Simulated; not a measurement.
# Molecular dynamics, with input and output: CH4O3SW (part 1 of 3)

CH4O3SW, SMILES C[O][W](=[O])([OH])=[S], computed with RKS BLYP-d3bjatm/def2-SVP.

The geometry comes from this level: PBE0-D4/def2-TZVP. Figures and captions count atoms from 1; the log counts them from 0 in places.

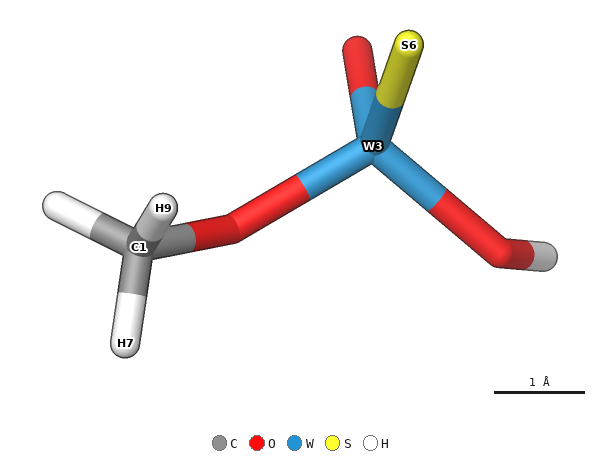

Fig. 1: The structure as given in the input (stick view, seen at a tilt; atoms are numbered from 1 in the order of the input). Sticks mark near contacts.

### The input
```yaml
crystal:
  periodic: [false, false, false]
  atoms:
    - {symbol: C, position_ang: [-0.213531, -1.402799, 1.272402]}
    - {symbol: O, position_ang: [0.109947, -0.754940, 0.063513]}
    - {symbol: W, position_ang: [-0.135078, 0.837563, -0.838492]}
    - {symbol: O, position_ang: [-0.987721, 0.529398, -2.277185]}
    - {symbol: O, position_ang: [1.527089, 1.622551, -1.234683]}
    - {symbol: S, position_ang: [-1.284255, 2.152089, 0.398418]}
    - {symbol: H, position_ang: [0.700343, -1.819924, 1.700135]}
    - {symbol: H, position_ang: [-0.917406, -2.212009, 1.067180]}
    - {symbol: H, position_ang: [-0.659690, -0.695729, 1.975710]}
    - {symbol: H, position_ang: [1.860313, 1.743799, -2.126999]}
basis:
  gaussian: {orbitals: def2-SVP}
hamiltonian: {xc: {name: BLYP}, dispersion: d3bjatm}
md: {timestep: 0.5 fs, n_steps: 50, ensemble: nvt_nose_hoover, temperature: 300, initial_velocities: maxwell_boltzmann, seed: 341}
```

Run on 4 threads of Arm Neoverse V1, 23 GiB of memory available, shared host.

Command:
```bash
dft run in.yaml --threads 4 --pin off --events-out ev --progress --plain --max-ram 11315MiB
```

### The program's output
```
Functional definition: BLYP
  name "BLYP"
  cite "Becke, Phys. Rev. A 38, 3098 (1988) doi:10.1103/PhysRevA.38.3098"
  cite "Lee, Yang & Parr, Phys. Rev. B 37, 785 (1988) doi:10.1103/PhysRevB.37.785"
  parameter beta = 0.0042
  parameter a = 0.04918
  parameter b = 0.132
  parameter c = 0.2533
  parameter d = 0.349
  exchange = b88_x(beta = beta)
  correlation = lyp_c(a = a, b = b, c = c, d = d)
1331 factors; their error is unknown
mean field evaluation 1: about -19878.3655 eV, gradient 1.0e2 eV
mean field evaluation 2: about -19630.5282 eV, gradient 3.1e2 eV
mean field evaluation 4: about -19893.8755 eV, gradient 5.2e1 eV
mean field evaluation 8: about -19898.9420 eV, gradient 2.9e0 eV
mean field evaluation 16: about -19898.8923 eV, gradient 1.5e-2 eV
mean field -19898.89229439 eV, -731.2708038651 hartree, gradient 5.1e-5 eV, S^2 0.000000; 0 other end points of the search recorded, 0 dependent functions left out
the calculation of the forces begins
reference -19898.89270494 eV, -731.2708189526 hartree; 32, 32 occupied and 94, 94 virtual orbitals, 1331 factors
md step     0: t =     0.00 fs  T =   300.0 K  F+E_penalty+E_count = -19899.46199944 eV  E_kin = 0.310224 eV  conserved = -19899.15177544 eV  (33 SCF iters)
these checks for a lower state are left out or cut short: starts, cluster_reference, orbital_swaps, neighbouring_geometries, increment
1331 factors; their error is unknown
mean field -19898.88945956 eV, -731.2706996870 hartree, gradient 2.5e-5 eV, S^2 0.000000; 0 other end points of the search recorded, 0 dependent functions left out
the calculation of the forces begins
reference -19898.88987021 eV, -731.2707147783 hartree; 32, 32 occupied and 94, 94 virtual orbitals, 1331 factors
md step     1: t =     0.50 fs  T =   296.8 K  F+E_penalty+E_count = -19899.45848187 eV  E_kin = 0.306952 eV  conserved = -19899.15153012 eV  (36 SCF iters, 7 dispersion substeps)
[... from here on the SCF iterations and repeated set-up lines of each step are left out, up to the last step ...]
md step     2: t =     1.00 fs  T =   295.7 K  F+E_penalty+E_count = -19899.45716644 eV  E_kin = 0.305798 eV  conserved = -19899.15136879 eV  (35 SCF iters, 7 dispersion substeps)
md step     3: t =     1.50 fs  T =   298.8 K  F+E_penalty+E_count = -19899.46043888 eV  E_kin = 0.309025 eV  conserved = -19899.15141489 eV  (34 SCF iters, 7 dispersion substeps)
md step     4: t =     2.00 fs  T =   305.5 K  F+E_penalty+E_count = -19899.46757464 eV  E_kin = 0.315921 eV  conserved = -19899.15165488 eV  (36 SCF iters, 7 dispersion substeps)
md step     5: t =     2.50 fs  T =   312.4 K  F+E_penalty+E_count = -19899.47496051 eV  E_kin = 0.323024 eV  conserved = -19899.15193768 eV  (37 SCF iters, 7 dispersion substeps)
md step     6: t =     3.00 fs  T =   315.5 K  F+E_penalty+E_count = -19899.47831752 eV  E_kin = 0.326225 eV  conserved = -19899.15209337 eV  (37 SCF iters, 7 dispersion substeps)
md step     7: t =     3.50 fs  T =   312.6 K  F+E_penalty+E_count = -19899.47525889 eV  E_kin = 0.323214 eV  conserved = -19899.15204413 eV  (37 SCF iters, 7 dispersion substeps)
md step     8: t =     4.00 fs  T =   304.3 K  F+E_penalty+E_count = -19899.46652102 eV  E_kin = 0.314692 eV  conserved = -19899.15182670 eV  (36 SCF iters, 7 dispersion substeps)
md step     9: t =     4.50 fs  T =   293.9 K  F+E_penalty+E_count = -19899.45546357 eV  E_kin = 0.303915 eV  conserved = -19899.15154329 eV  (36 SCF iters, 7 dispersion substeps)
md step    10: t =     5.00 fs  T =   285.5 K  F+E_penalty+E_count = -19899.44652025 eV  E_kin = 0.295212 eV  conserved = -19899.15130177 eV  (36 SCF iters, 7 dispersion substeps)
md step    11: t =     5.50 fs  T =   282.7 K  F+E_penalty+E_count = -19899.44350483 eV  E_kin = 0.292318 eV  conserved = -19899.15117933 eV  (36 SCF iters, 7 dispersion substeps)
md step    12: t =     6.00 fs  T =   287.3 K  F+E_penalty+E_count = -19899.44835830 eV  E_kin = 0.297138 eV  conserved = -19899.15121209 eV  (36 SCF iters, 7 dispersion substeps)
md step    13: t =     6.50 fs  T =   299.0 K  F+E_penalty+E_count = -19899.46055623 eV  E_kin = 0.309156 eV  conserved = -19899.15139329 eV  (36 SCF iters, 7 dispersion substeps)
md step    14: t =     7.00 fs  T =   314.8 K  F+E_penalty+E_count = -19899.47721667 eV  E_kin = 0.325535 eV  conserved = -19899.15167502 eV  (36 SCF iters, 7 dispersion substeps)
md step    15: t =     7.50 fs  T =   330.6 K  F+E_penalty+E_count = -19899.49388853 eV  E_kin = 0.341911 eV  conserved = -19899.15197054 eV  (35 SCF iters, 7 dispersion substeps)
md step    16: t =     8.00 fs  T =   342.1 K  F+E_penalty+E_count = -19899.50594936 eV  E_kin = 0.353771 eV  conserved = -19899.15216918 eV  (37 SCF iters, 7 dispersion substeps)
md step    17: t =     8.50 fs  T =   346.4 K  F+E_penalty+E_count = -19899.51034483 eV  E_kin = 0.358157 eV  conserved = -19899.15217399 eV  (37 SCF iters, 7 dispersion substeps)
md step    18: t =     9.00 fs  T =   343.4 K  F+E_penalty+E_count = -19899.50704938 eV  E_kin = 0.355066 eV  conserved = -19899.15196242 eV  (36 SCF iters, 7 dispersion substeps)
md step    19: t =     9.50 fs  T =   336.2 K  F+E_penalty+E_count = -19899.49933603 eV  E_kin = 0.347672 eV  conserved = -19899.15163255 eV  (36 SCF iters, 7 dispersion substeps)
md step    20: t =    10.00 fs  T =   329.6 K  F+E_penalty+E_count = -19899.49222902 eV  E_kin = 0.340814 eV  conserved = -19899.15137234 eV  (37 SCF iters, 7 dispersion substeps)
md step    21: t =    10.50 fs  T =   327.1 K  F+E_penalty+E_count = -19899.48966698 eV  E_kin = 0.338272 eV  conserved = -19899.15133901 eV  (36 SCF iters, 7 dispersion substeps)
md step    22: t =    11.00 fs  T =   329.3 K  F+E_penalty+E_count = -19899.49216802 eV  E_kin = 0.340557 eV  conserved = -19899.15154068 eV  (37 SCF iters, 7 dispersion substeps)
md step    23: t =    11.50 fs  T =   333.4 K  F+E_penalty+E_count = -19899.49669199 eV  E_kin = 0.344765 eV  conserved = -19899.15183999 eV  (36 SCF iters, 7 dispersion substeps)
md step    24: t =    12.00 fs  T =   335.1 K  F+E_penalty+E_count = -19899.49866067 eV  E_kin = 0.346485 eV  conserved = -19899.15206921 eV  (37 SCF iters, 7 dispersion substeps)
md step    25: t =    12.50 fs  T =   330.9 K  F+E_penalty+E_count = -19899.49449084 eV  E_kin = 0.342227 eV  conserved = -19899.15213674 eV  (37 SCF iters, 7 dispersion substeps)
md step    26: t =    13.00 fs  T =   320.0 K  F+E_penalty+E_count = -19899.48305560 eV  E_kin = 0.330860 eV  conserved = -19899.15204749 eV  (37 SCF iters, 7 dispersion substeps)
md step    27: t =    13.50 fs  T =   303.3 K  F+E_penalty+E_count = -19899.46568721 eV  E_kin = 0.313655 eV  conserved = -19899.15186205 eV  (37 SCF iters, 7 dispersion substeps)
md step    28: t =    14.00 fs  T =   283.7 K  F+E_penalty+E_count = -19899.44526425 eV  E_kin = 0.293418 eV  conserved = -19899.15165548 eV  (36 SCF iters, 7 dispersion substeps)
md step    29: t =    14.50 fs  T =   264.3 K  F+E_penalty+E_count = -19899.42504558 eV  E_kin = 0.273347 eV  conserved = -19899.15148874 eV  (36 SCF iters, 7 dispersion substeps)
md step    30: t =    15.00 fs  T =   247.6 K  F+E_penalty+E_count = -19899.40766946 eV  E_kin = 0.256040 eV  conserved = -19899.15140385 eV  (36 SCF iters, 7 dispersion substeps)
md step    31: t =    15.50 fs  T =   234.8 K  F+E_penalty+E_count = -19899.39446917 eV  E_kin = 0.242812 eV  conserved = -19899.15141875 eV  (36 SCF iters, 7 dispersion substeps)
md step    32: t =    16.00 fs  T =   225.7 K  F+E_penalty+E_count = -19899.38519646 eV  E_kin = 0.233427 eV  conserved = -19899.15152103 eV  (37 SCF iters, 7 dispersion substeps)
md step    33: t =    16.50 fs  T =   218.9 K  F+E_penalty+E_count = -19899.37824747 eV  E_kin = 0.226330 eV  conserved = -19899.15166256 eV  (36 SCF iters, 7 dispersion substeps)
md step    34: t =    17.00 fs  T =   212.2 K  F+E_penalty+E_count = -19899.37144823 eV  E_kin = 0.219424 eV  conserved = -19899.15176615 eV  (37 SCF iters, 7 dispersion substeps)
md step    35: t =    17.50 fs  T =   204.3 K  F+E_penalty+E_count = -19899.36326075 eV  E_kin = 0.211246 eV  conserved = -19899.15175622 eV  (37 SCF iters, 7 dispersion substeps)
md step    36: t =    18.00 fs  T =   195.4 K  F+E_penalty+E_count = -19899.35390790 eV  E_kin = 0.202040 eV  conserved = -19899.15161256 eV  (37 SCF iters, 7 dispersion substeps)
md step    37: t =    18.50 fs  T =   187.6 K  F+E_penalty+E_count = -19899.34561512 eV  E_kin = 0.193955 eV  conserved = -19899.15141119 eV  (36 SCF iters, 7 dispersion substeps)
md step    38: t =    19.00 fs  T =   183.6 K  F+E_penalty+E_count = -19899.34141518 eV  E_kin = 0.189880 eV  conserved = -19899.15129623 eV  (36 SCF iters, 7 dispersion substeps)
md step    39: t =    19.50 fs  T =   185.1 K  F+E_penalty+E_count = -19899.34299874 eV  E_kin = 0.191401 eV  conserved = -19899.15137256 eV  (36 SCF iters, 7 dispersion substeps)
md step    40: t =    20.00 fs  T =   190.9 K  F+E_penalty+E_count = -19899.34918392 eV  E_kin = 0.197367 eV  conserved = -19899.15160986 eV  (37 SCF iters, 7 dispersion substeps)
md step    41: t =    20.50 fs  T =   197.6 K  F+E_penalty+E_count = -19899.35636911 eV  E_kin = 0.204321 eV  conserved = -19899.15186201 eV  (37 SCF iters, 7 dispersion substeps)
md step    42: t =    21.00 fs  T =   201.7 K  F+E_penalty+E_count = -19899.36069099 eV  E_kin = 0.208548 eV  conserved = -19899.15198337 eV  (37 SCF iters, 7 dispersion substeps)
md step    43: t =    21.50 fs  T =   201.3 K  F+E_penalty+E_count = -19899.36021974 eV  E_kin = 0.208165 eV  conserved = -19899.15192502 eV  (37 SCF iters, 7 dispersion substeps)
md step    44: t =    22.00 fs  T =   197.2 K  F+E_penalty+E_count = -19899.35575760 eV  E_kin = 0.203919 eV  conserved = -19899.15174123 eV  (37 SCF iters, 7 dispersion substeps)
md step    45: t =    22.50 fs  T =   191.9 K  F+E_penalty+E_count = -19899.35007539 eV  E_kin = 0.198480 eV  conserved = -19899.15153400 eV  (36 SCF iters, 7 dispersion substeps)
md step    46: t =    23.00 fs  T =   188.5 K  F+E_penalty+E_count = -19899.34636678 eV  E_kin = 0.194948 eV  conserved = -19899.15139565 eV  (36 SCF iters, 7 dispersion substeps)
md step    47: t =    23.50 fs  T =   189.0 K  F+E_penalty+E_count = -19899.34680694 eV  E_kin = 0.195449 eV  conserved = -19899.15137650 eV  (37 SCF iters, 7 dispersion substeps)
md step    48: t =    24.00 fs  T =   193.7 K  F+E_penalty+E_count = -19899.35173299 eV  E_kin = 0.200319 eV  conserved = -19899.15147852 eV  (37 SCF iters, 7 dispersion substeps)
md step    49: t =    24.50 fs  T =   201.2 K  F+E_penalty+E_count = -19899.35956074 eV  E_kin = 0.208007 eV  conserved = -19899.15166930 eV  (37 SCF iters, 7 dispersion substeps)
these checks for a lower state are left out or cut short: starts, cluster_reference, orbital_swaps, neighbouring_geometries, increment
1331 factors; their error is unknown
mean field evaluation 416: about -19898.8318 eV, gradient 1.7e-1 eV
mean field -19898.83183849 eV, -731.2685821518 hartree, gradient 1.2e-5 eV, S^2 0.000000; 0 other end points of the search recorded, 0 dependent functions left out
the calculation of the forces begins
reference -19898.83225669 eV, -731.2685975206 hartree; 32, 32 occupied and 94, 94 virtual orbitals, 1331 factors
1331 factors; their error is unknown
mean field -19898.83183849 eV, -731.2685821518 hartree, gradient 1.2e-5 eV, S^2 0.000000; 1 other end points of the search recorded, 0 dependent functions left out
the calculation of the forces begins
reference -19898.83225669 eV, -731.2685975206 hartree; 32, 32 occupied and 94, 94 virtual orbitals, 1331 factors
md step    50: t =    25.00 fs  T =   208.5 K  F+E_penalty+E_count = -19899.36729599 eV  E_kin = 0.215577 eV  conserved = -19899.15189062 eV  (36 SCF iters, 7 dispersion substeps)
```

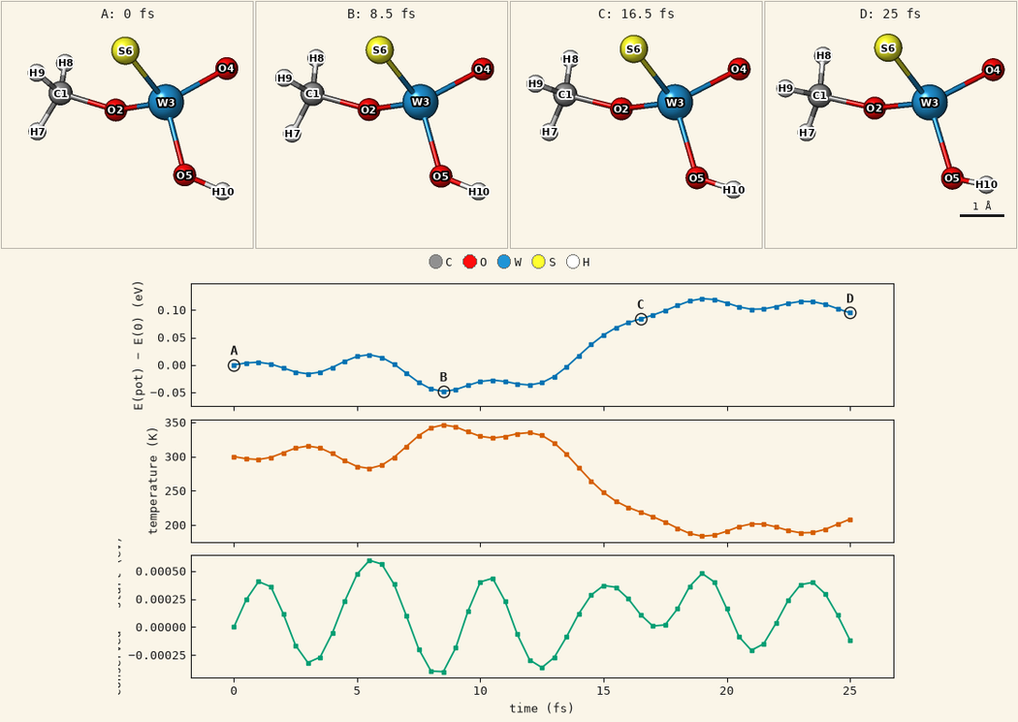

Fig. 2: Frames of the molecular dynamics (ball-and-stick, seen at a tilt) above the curves, on which the letters mark them. The trajectory kept here has 51 frames over 25 fs. The temperature starts at 300 K, ranges from 184 to 346 K and averages 221 K over the second half. The potential energy ends 0.095 eV above its first value. The conserved quantity stays within 0.00099 eV. After an unweighted best fit of the last frame on the first, the root-mean-square displacement is 0.29 Å, and H10 has moved furthest (0.49 Å).

```
Total energy: -19899.36771420 eV, -731.2882752209 hartree
Atom 0 at    -0.167186    -1.587984     1.352200 Å, force    -0.317573     0.839150     0.015275 eV/Å
Atom 1 at     0.059956    -0.799566     0.174569 Å, force     0.108228     1.200192    -0.748949 eV/Å
Atom 2 at    -0.130954     0.849521    -0.842222 Å, force     0.120105    -1.395088     0.572770 eV/Å
Atom 3 at    -0.962106     0.529331    -2.348733 Å, force     0.153028     0.279077     0.917369 eV/Å
Atom 4 at     1.601186     1.578004    -1.343384 Å, force    -0.698993     0.594749    -0.218757 eV/Å
Atom 5 at    -1.351138     2.200321     0.413352 Å, force     0.520146    -0.342445    -0.702494 eV/Å
Atom 6 at     0.697415    -2.253366     1.508838 Å, force     0.111706    -0.179528    -0.077547 eV/Å
Atom 7 at    -1.099891    -2.166601     1.223045 Å, force    -0.011028    -0.224003    -0.070272 eV/Å
Atom 8 at    -0.296104    -0.951708     2.267962 Å, force     0.107763    -0.020025    -0.357183 eV/Å
Atom 9 at     1.715847     2.295879    -2.031156 Å, force    -0.093383    -0.752079     0.669788 eV/Å
Dipole moment:     0.430691    -0.233364     0.259764 e Å
```

### Trajectory as extended XYZ (Å, eV, eV/Å), 45 of the 51 frames kept, from step=0 to step=50
```
10
Properties=species:S:1:pos:R:3:forces:R:3 step=0 time_fs=0.0 energy=-19899.46200 temperature=300.0
C    -0.2135   -1.4028    1.2724    0.0260  -0.0429  -0.0394
O     0.1099   -0.7549    0.0635    0.2121  -0.6657   0.1153
W    -0.1351    0.8376   -0.8385    0.7834   0.1463   0.5237
O    -0.9877    0.5294   -2.2772   -1.1050  -0.3418  -1.7125
O     1.5271    1.6226   -1.2347    0.6036   0.3764   0.5036
S    -1.2843    2.1521    0.3984   -0.7054   0.7574   0.7289
H     0.7003   -1.8199    1.7001    0.4592  -0.2483   0.2779
H    -0.9174   -2.2120    1.0672   -0.3821  -0.4561  -0.0476
H    -0.6597   -0.6957    1.9757   -0.2429   0.3401   0.4112
H     1.8603    1.7438   -2.1270    0.3510   0.1347  -0.7611
10
Properties=species:S:1:pos:R:3:forces:R:3 step=1 time_fs=0.5 energy=-19899.45848 temperature=296.8
C    -0.2124   -1.4084    1.2746   -0.0462   0.1887   0.0360
O     0.1092   -0.7550    0.0646    0.1694  -0.6951   0.1984
W    -0.1353    0.8381   -0.8385    0.8563   0.1134   0.5541
O    -0.9856    0.5293   -2.2777   -1.1300  -0.3428  -1.7332
O     1.5283    1.6210   -1.2376    0.4256   0.2935   0.9015
S    -1.2847    2.1520    0.3980   -0.7152   0.7710   0.7295
H     0.7035   -1.8230    1.6988    0.4559  -0.3004   0.2603
H    -0.9281   -2.2074    1.0740   -0.3496  -0.5008  -0.0791
H    -0.6554   -0.7024    1.9893   -0.1563   0.2693   0.2733
H     1.8583    1.7571   -2.1208    0.4901   0.2033  -1.1410
10
Properties=species:S:1:pos:R:3:forces:R:3 step=2 time_fs=1.0 energy=-19899.45717 temperature=295.7
C    -0.2114   -1.4140    1.2767   -0.1223   0.3764   0.1360
O     0.1084   -0.7553    0.0657    0.1274  -0.7232   0.2821
W    -0.1354    0.8385   -0.8385    0.9200   0.0785   0.5684
O    -0.9837    0.5292   -2.2784   -1.1456  -0.3405  -1.7376
O     1.5295    1.6194   -1.2405    0.3093   0.2249   1.1379
S    -1.2853    2.1520    0.3977   -0.7228   0.7822   0.7282
H     0.7077   -1.8268    1.6982    0.4103  -0.3324   0.2242
H    -0.9395   -2.2040    1.0807   -0.2809  -0.5029  -0.0989
H    -0.6516   -0.7084    2.0034   -0.0608   0.1803   0.1164
H     1.8575    1.7708   -2.1173    0.5653   0.2566  -1.3567
```
